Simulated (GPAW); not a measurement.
# The Cu K edge of YCu beside the emission into the same level

YCu, cubic, space group Pm3̄m (No. 221), with a = 3.458 Å. The nearest neighbours of the Cu atom in question are eight Y at 2.99 Å and six Cu at 3.46 Å. GPAW gave the spectrum, with LDA and dipole transitions into the empty bands. The core level stays filled, so the final states are those of the ground state. The lines are broadened by a Gaussian of 1.55 eV full width that widens to 3.5 eV at 25 eV.

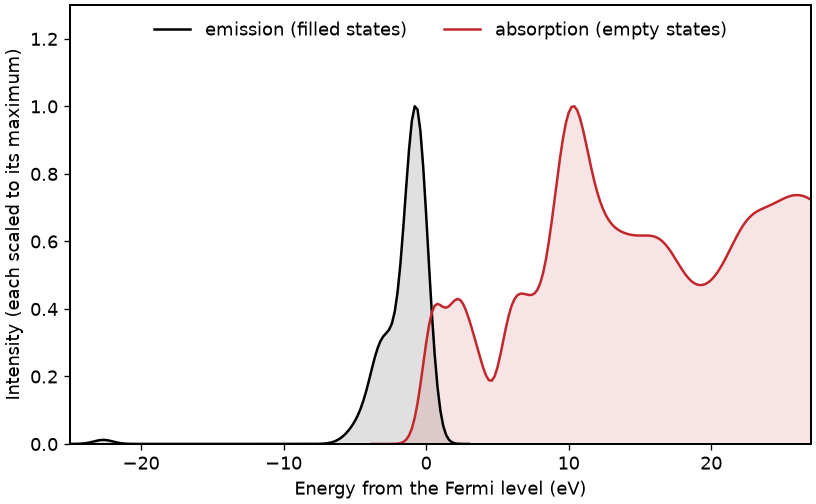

The emission is strongest 0.7 eV below the Fermi level, the absorption 10.3 eV above it. There is no gap on the mesh used, so the filled and empty parts meet. Both parts show the p character at the Cu atom: emission that of the filled bands, absorption that of the empty ones. Such bands belong to the neighbours as well. The missing core hole would change the absorption, in the first few eV most of all. Whether YCu takes this structure at room conditions isn't tested here.

Values given without a source come from calculations.

Wall times of the underlying runs (GPAW, LDA, YCu, 2 atoms, cutoff 430 eV), all on 4 MPI ranks of Arm Neoverse V2, shared host:

| run | k-mesh | spectrum's k-mesh | empty bands | wall time |
| --- | --- | --- | --- | --- |
| SCF | 7×7×7 | – | – | 5.3 s |
| core-level spectrum | 10×10×10 | 7×7×7 | 33 | 14 s |
